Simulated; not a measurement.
**C3H10N2O2W: a spread of methods and bases**

How do the results and run time of C3H10N2O2W respond when the settings are drawn wide?

The runs use an electronic-structure code, Gaussian basis; the settings change from run to run.

**1. The molecule**

An earlier PBE0-D4 in a triple-zeta def2 set relaxation fixed the geometry. W takes a core potential in def2 sets; no spin-orbit term is included.

18 atoms, charge 0, spin multiplicity 1.

Atoms are counted from 1 here; the program's logs count them from 0.

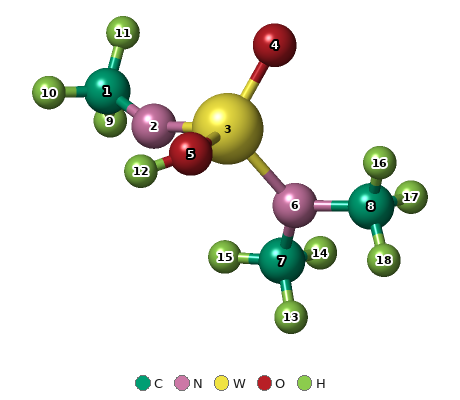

The geometry (carbon teal, nitrogen pink, tungsten yellow, oxygen red, hydrogen green); atoms are numbered from 1 in the order of the file.

**2. PBEsol/def2-mTZVP**

Options: D3(BJ) dispersion, high accuracy.

in.yaml

```yaml
crystal:
  periodic: [false, false, false]
  atoms:
    - {symbol: C, position_ang: [-1.077371, 2.873444, -0.114234]}
    - {symbol: N, position_ang: [-0.714657, 1.555181, -0.497132]}
    - {symbol: W, position_ang: [-0.959595, -0.177976, -0.618494]}
    - {symbol: O, position_ang: [-2.410115, -0.680449, 0.154732]}
    - {symbol: O, position_ang: [-1.000064, -0.710960, -2.452794]}
    - {symbol: N, position_ang: [0.555247, -0.979765, 0.294070]}
    - {symbol: C, position_ang: [1.779335, -0.347176, 0.725318]}
    - {symbol: C, position_ang: [0.457077, -2.364289, 0.711348]}
    - {symbol: H, position_ang: [-0.308604, 3.300503, 0.539287]}
    - {symbol: H, position_ang: [-1.154020, 3.521713, -0.993722]}
    - {symbol: H, position_ang: [-2.033486, 2.899480, 0.420041]}
    - {symbol: H, position_ang: [-0.755070, -0.126536, -3.171094]}
    - {symbol: H, position_ang: [2.651679, -0.853438, 0.292172]}
    - {symbol: H, position_ang: [1.877602, -0.392136, 1.818389]}
    - {symbol: H, position_ang: [1.797141, 0.696269, 0.415817]}
    - {symbol: H, position_ang: [-0.494298, -2.803325, 0.403306]}
    - {symbol: H, position_ang: [0.525280, -2.448592, 1.803569]}
    - {symbol: H, position_ang: [1.263920, -2.961948, 0.269400]}
basis:
  gaussian: {orbitals: def2-mTZVP}
hamiltonian: {xc: {name: PBEsol}, dispersion: d3bj}
accuracy: high
output: {forces: true}
```

Run with:

```bash
$ dft run in.yaml --threads 4 --pin off --events-out ev --progress --plain --max-ram 66560MiB --backend cpu
```

Output, cut to the lines that bear on the results:

```text
Functional definition: PBEsol
  name "PBEsol"
  cite "Perdew et al., Phys. Rev. Lett. 100, 136406 (2008) doi:10.1103/PhysRevLett.100.136406"
  cite "Perdew, Burke & Ernzerhof, Phys. Rev. Lett. 77, 3865 (1996) doi:10.1103/PhysRevLett.77.3865"
  parent pbesol
[...]
4353 factors; integrals over basis functions are off by at most 1.1e-7 eV
[...]
mean field -12128.24194098 eV, -445.7046705134 hartree, gradient 9.0e-8 eV, S^2 0.000000; 0 other end points of the search recorded, 0 dependent functions left out
[...]
reference -12128.24194669 eV, -445.7046707233 hartree; 36, 36 occupied and 173, 173 virtual orbitals, 4353 factors
Total energy: -12128.45231496 eV, -445.7124016145 hartree
Atom 0 at    -1.077371     2.873444    -0.114234 Å, force     0.033824    -0.302446    -0.067011 eV/Å
Atom 1 at    -0.714657     1.555181    -0.497132 Å, force     0.198370     0.878452     0.054619 eV/Å
Atom 2 at    -0.959595    -0.177976    -0.618494 Å, force     0.684999    -0.281041    -0.425072 eV/Å
Atom 3 at    -2.410115    -0.680449     0.154732 Å, force    -1.031983    -0.352600     0.543887 eV/Å
Atom 4 at    -1.000064    -0.710960    -2.452794 Å, force    -0.293065    -0.737572     0.128630 eV/Å
Atom 5 at     0.555247    -0.979765     0.294070 Å, force     0.163105    -0.081914     0.107598 eV/Å
Atom 6 at     1.779335    -0.347176     0.725318 Å, force    -0.209928    -0.103601    -0.075658 eV/Å
Atom 7 at     0.457077    -2.364289     0.711348 Å, force     0.005587     0.234320    -0.066702 eV/Å
Atom 8 at    -0.308604     3.300503     0.539287 Å, force     0.234775     0.151787     0.204308 eV/Å
Atom 9 at    -1.154020     3.521713    -0.993722 Å, force    -0.022267     0.222298    -0.268058 eV/Å
Atom 10 at    -2.033486     2.899480     0.420041 Å, force    -0.311869     0.037904     0.180777 eV/Å
Atom 11 at    -0.755070    -0.126536    -3.171094 Å, force     0.226062     0.553420    -0.568529 eV/Å
Atom 12 at     2.651679    -0.853438     0.292172 Å, force     0.288520    -0.153119    -0.134545 eV/Å
Atom 13 at     1.877602    -0.392136     1.818389 Å, force     0.045256    -0.012781     0.359705 eV/Å
Atom 14 at     1.797141     0.696269     0.415817 Å, force     0.004958     0.340882    -0.103423 eV/Å
Atom 15 at    -0.494298    -2.803325     0.403306 Å, force    -0.297447    -0.149073    -0.091913 eV/Å
Atom 16 at     0.525280    -2.448592     1.803569 Å, force     0.025555    -0.041682     0.358783 eV/Å
Atom 17 at     1.263920    -2.961948     0.269400 Å, force     0.255548    -0.203234    -0.137396 eV/Å
Dipole moment:     0.671295     0.291900    -0.044956 e Å
```

Wall time 16 s (4 threads of AMD EPYC 7R13, shared host); peak memory 1.3 GiB.

Largest force 1.219 eV/Å, dipole 3.52 D.

**3. PBE0/def2-mTZVP**

Set apart from the defaults: charge +1, multiplicity 2, finite nuclei, D4 dispersion.

Edit in.yaml of step 2 so:

```diff
@@ -22,5 +22,6 @@
 basis:
-  gaussian: {orbitals: def2-mTZVP}
-hamiltonian: {xc: {name: PBEsol}, dispersion: d3bj}
-accuracy: high
+  gaussian: {orbitals: def2-mTZVP, nuclear_model: gaussian}
+total_charge: 1
+magnetization: {spin_polarized: true, initial_magnetization: 1}
+hamiltonian: {xc: {name: PBE0}, dispersion: d4}
 output: {forces: true}
```

The command is unchanged.

Output, cut to the lines that bear on the results:

```text
Functional definition: PBE0
  name "PBE0"
  cite "Adamo & Barone, J. Chem. Phys. 110, 6158 (1999) doi:10.1063/1.478522"
  cite "Perdew, Burke & Ernzerhof, Phys. Rev. Lett. 77, 3865 (1996) doi:10.1103/PhysRevLett.77.3865"
  parent pbe
[...]
2031 factors; integrals over basis functions are off by at most 1.1e-3 eV
[...]
mean field -12159.93969519 eV, -446.8695414952 hartree, gradient 2.3e-5 eV, S^2 0.772907; 4 other end points of the search recorded, 0 dependent functions left out
[...]
reference -12159.93973424 eV, -446.8695429302 hartree; 36, 35 occupied and 173, 174 virtual orbitals, 2031 factors
Total energy: -12160.31107944 eV, -446.8831896147 hartree
Atom 0 at    -1.077371     2.873444    -0.114234 Å, force    -0.067462     0.234101    -0.188046 eV/Å
Atom 1 at    -0.714657     1.555181    -0.497132 Å, force    -0.129664     0.109666     0.414076 eV/Å
[...]
Atom 8 at    -0.308604     3.300503     0.539287 Å, force     0.011460    -0.090797     0.024213 eV/Å
Atom 9 at    -1.154020     3.521713    -0.993722 Å, force     0.037797    -0.093616     0.019798 eV/Å
Atom 10 at    -2.033486     2.899480     0.420041 Å, force     0.038361    -0.103121     0.043864 eV/Å
Atom 11 at    -0.755070    -0.126536    -3.171094 Å, force     0.081530     0.244635    -0.390719 eV/Å
Atom 12 at     2.651679    -0.853438     0.292172 Å, force    -0.079802    -0.131366     0.098006 eV/Å
Atom 13 at     1.877602    -0.392136     1.818389 Å, force    -0.149643    -0.124285    -0.056152 eV/Å
Atom 14 at     1.797141     0.696269     0.415817 Å, force    -0.013923    -0.029669     0.041614 eV/Å
Atom 15 at    -0.494298    -2.803325     0.403306 Å, force     0.035805     0.027625     0.014174 eV/Å
Atom 16 at     0.525280    -2.448592     1.803569 Å, force     0.099792     0.126014    -0.061553 eV/Å
Atom 17 at     1.263920    -2.961948     0.269400 Å, force     0.088704     0.145547     0.041908 eV/Å
Dipole moment:     1.339086     0.087281     0.407769 e Å
```

It took 20 s on 4 threads of AMD EPYC 7R13, shared host; peak memory 0.98 GiB.

Largest force 3.546 eV/Å, ⟨S²⟩ 0.773.

**4. B3LYP5/def2-TZVPD**

This run has atoms shaken by 0.03 Å.

in.yaml

```yaml
crystal:
  periodic: [false, false, false]
  atoms:
    - {symbol: C, position_ang: [-1.085769, 2.870557, -0.152648]}
    - {symbol: N, position_ang: [-0.737819, 1.551206, -0.497292]}
    - {symbol: W, position_ang: [-1.004436, -0.128106, -0.580756]}
    - {symbol: O, position_ang: [-2.361462, -0.681968, 0.188549]}
    - {symbol: O, position_ang: [-1.002735, -0.672646, -2.444423]}
    - {symbol: N, position_ang: [0.529557, -0.949117, 0.326489]}
    - {symbol: C, position_ang: [1.806852, -0.381174, 0.739579]}
    - {symbol: C, position_ang: [0.480016, -2.307151, 0.699527]}
    - {symbol: H, position_ang: [-0.290138, 3.307835, 0.553055]}
    - {symbol: H, position_ang: [-1.072328, 3.518967, -0.968872]}
    - {symbol: H, position_ang: [-2.061976, 2.894540, 0.385000]}
    - {symbol: H, position_ang: [-0.747333, -0.111675, -3.148190]}
    - {symbol: H, position_ang: [2.651929, -0.833769, 0.273991]}
    - {symbol: H, position_ang: [1.890545, -0.310561, 1.839772]}
    - {symbol: H, position_ang: [1.831109, 0.684089, 0.450392]}
    - {symbol: H, position_ang: [-0.486037, -2.778136, 0.370371]}
    - {symbol: H, position_ang: [0.497314, -2.439315, 1.841264]}
    - {symbol: H, position_ang: [1.289574, -2.971831, 0.246717]}
basis:
  gaussian: {orbitals: def2-TZVPD}
hamiltonian: {xc: {name: B3LYP5}}
```

Run with:

```bash
$ dft run in.yaml --threads 4 --pin off --events-out ev --progress --plain --max-ram 66560MiB --backend cuda --devices 0, --max-vram 37GiB
```

Output, cut to the lines that bear on the results:

```text
Functional definition: B3LYP5
  name "B3LYP5"
  cite "Stephens, Devlin, Chabalowski & Frisch, J. Phys. Chem. 98, 11623 (1994) doi:10.1021/j100096a001"
  cite "Becke, Phys. Rev. A 38, 3098 (1988) doi:10.1103/PhysRevA.38.3098"
  cite "Lee, Yang & Parr, Phys. Rev. B 37, 785 (1988) doi:10.1103/PhysRevB.37.785"
  cite "Vosko, Wilk & Nusair, Can. J. Phys. 58, 1200 (1980) doi:10.1139/p80-159"
[...]
2164 factors; their error is unknown
[...]
mean field -12175.33382857 eV, -447.4352654624 hartree, gradient 5.6e-5 eV, S^2 0.000000; 0 other end points of the search recorded, 0 dependent functions left out
reference -12175.33421177 eV, -447.4352795447 hartree; 36, 36 occupied and 362, 362 virtual orbitals, 2164 factors
Total energy: -12175.33421177 eV, -447.4352795447 hartree
```

Run time: 5.5 s. Hardware: 1 × H100 (card shared with other runs) with 4 threads of AMD EPYC 7R13, shared host; peak host memory 0.9 GiB.

**5. SVWN5/def2-mTZVP**

Set apart from the defaults: a grid of angular degree 23, relativity set to none.

in.yaml

```yaml
crystal:
  periodic: [false, false, false]
  atoms:
    - {symbol: C, position_ang: [-1.077371, 2.873444, -0.114234]}
    - {symbol: N, position_ang: [-0.714657, 1.555181, -0.497132]}
    - {symbol: W, position_ang: [-0.959595, -0.177976, -0.618494]}
    - {symbol: O, position_ang: [-2.410115, -0.680449, 0.154732]}
    - {symbol: O, position_ang: [-1.000064, -0.710960, -2.452794]}
    - {symbol: N, position_ang: [0.555247, -0.979765, 0.294070]}
    - {symbol: C, position_ang: [1.779335, -0.347176, 0.725318]}
    - {symbol: C, position_ang: [0.457077, -2.364289, 0.711348]}
    - {symbol: H, position_ang: [-0.308604, 3.300503, 0.539287]}
    - {symbol: H, position_ang: [-1.154020, 3.521713, -0.993722]}
    - {symbol: H, position_ang: [-2.033486, 2.899480, 0.420041]}
    - {symbol: H, position_ang: [-0.755070, -0.126536, -3.171094]}
    - {symbol: H, position_ang: [2.651679, -0.853438, 0.292172]}
    - {symbol: H, position_ang: [1.877602, -0.392136, 1.818389]}
    - {symbol: H, position_ang: [1.797141, 0.696269, 0.415817]}
    - {symbol: H, position_ang: [-0.494298, -2.803325, 0.403306]}
    - {symbol: H, position_ang: [0.525280, -2.448592, 1.803569]}
    - {symbol: H, position_ang: [1.263920, -2.961948, 0.269400]}
basis:
  gaussian: {orbitals: def2-mTZVP, final_grid: {core_spheres: 8, valence_spheres: 7, degree: 23}}
hamiltonian: {xc: {name: SVWN5}, pseudopotentials: {relativity: none}}
```

Run with:

```bash
$ dft run in.yaml --threads 4 --pin off --events-out ev --progress --plain --max-ram 66560MiB --backend cpu
```

Output:

```text
Functional definition: SVWN5
  name "SVWN5"
  cite "Dirac, Proc. Camb. Phil. Soc. 26, 376 (1930) doi:10.1017/S0305004100016108"
  cite "Slater, Phys. Rev. 81, 385 (1951) doi:10.1103/PhysRev.81.385"
  cite "Vosko, Wilk & Nusair, Can. J. Phys. 58, 1200 (1980) doi:10.1139/p80-159"
  exchange = slater_x
  correlation = vwn5_c
1914 factors; their error is unknown
mean field evaluation 1: about -12053.3335 eV, gradient 1.5e2 eV
mean field evaluation 2: about -11797.0485 eV, gradient 3.6e2 eV
mean field evaluation 4: about -12084.2770 eV, gradient 7.9e1 eV
mean field evaluation 8: about -12094.9501 eV, gradient 4.8e0 eV
mean field evaluation 16: about -12094.9083 eV, gradient 6.5e-2 eV
mean field -12094.90829796 eV, -444.4796817267 hartree, gradient 8.3e-5 eV, S^2 0.000000; 0 other end points of the search recorded, 0 dependent functions left out
reference -12094.90833814 eV, -444.4796832034 hartree; 36, 36 occupied and 173, 173 virtual orbitals, 1914 factors
Total energy: -12094.90833814 eV, -444.4796832034 hartree
```

Wall time 2 s (4 threads of AMD EPYC 7R13, shared host); peak memory 0.33 GiB.

**6. revPBE/def2-TZVP**

Options: D3(BJ) with three-body dispersion, the search for lower states set to off.

Edit in.yaml of step 5 so:

```diff
@@ -22,3 +22,5 @@
 basis:
-  gaussian: {orbitals: def2-mTZVP, final_grid: {core_spheres: 8, valence_spheres: 7, degree: 23}}
-hamiltonian: {xc: {name: SVWN5}, pseudopotentials: {relativity: none}}
+  gaussian: {orbitals: def2-TZVP}
+hamiltonian: {xc: {name: revPBE}, dispersion: d3bjatm}
+scf: {lower_state_search: off}
+output: {forces: true}
```

Run with:

```bash
$ dft run in.yaml --threads 4 --pin off --events-out ev --progress --plain --max-ram 66560MiB --backend cuda --devices 0, --max-vram 37GiB
```

Output, cut to the lines that bear on the results:

```text
Functional definition: revPBE
  name "revPBE"
  cite "Zhang & Yang, Phys. Rev. Lett. 80, 890 (1998) doi:10.1103/PhysRevLett.80.890"
  cite "Perdew, Burke & Ernzerhof, Phys. Rev. Lett. 77, 3865 (1996) doi:10.1103/PhysRevLett.77.3865"
[...]
1916 factors; their error is unknown
[...]
mean field -12181.43315217 eV, -447.6594114704 hartree, gradient 2.9e-6 eV, S^2 0.000000; 0 other end points of the search recorded, 0 dependent functions left out
[...]
reference -12181.43322578 eV, -447.6594141755 hartree; 36, 36 occupied and 281, 281 virtual orbitals, 1916 factors
Total energy: -12182.53233113 eV, -447.6998055522 hartree
Atom 0 at    -1.077371     2.873444    -0.114234 Å, force    -0.056488     0.116344     0.044519 eV/Å
Atom 1 at    -0.714657     1.555181    -0.497132 Å, force     0.304964     0.669046    -0.047975 eV/Å
[...]
Atom 10 at    -2.033486     2.899480     0.420041 Å, force    -0.252931     0.032902     0.144918 eV/Å
Atom 11 at    -0.755070    -0.126536    -3.171094 Å, force     0.147201     0.350878    -0.394254 eV/Å
Atom 12 at     2.651679    -0.853438     0.292172 Å, force     0.225607    -0.117996    -0.097818 eV/Å
Atom 13 at     1.877602    -0.392136     1.818389 Å, force     0.040720    -0.006973     0.272120 eV/Å
Atom 14 at     1.797141     0.696269     0.415817 Å, force     0.006859     0.238082    -0.069162 eV/Å
Atom 15 at    -0.494298    -2.803325     0.403306 Å, force    -0.203062    -0.102868    -0.068395 eV/Å
Atom 16 at     0.525280    -2.448592     1.803569 Å, force     0.019174    -0.036265     0.269959 eV/Å
Atom 17 at     1.263920    -2.961948     0.269400 Å, force     0.197205    -0.157164    -0.100059 eV/Å
Dipole moment:     0.667486     0.259896    -0.075417 e Å
Checks for a lower state left out: stability, starts, cluster_reference, orbital_swaps, neighbouring_geometries, increment
```

Wall time 4.1 s (1 × H100 (card shared with other runs) with 4 threads of AMD EPYC 7R13, shared host); peak host memory 0.88 GiB.

Largest force 1.364 eV/Å, dipole 3.46 D.

(Part 1 of 2 ends here.)
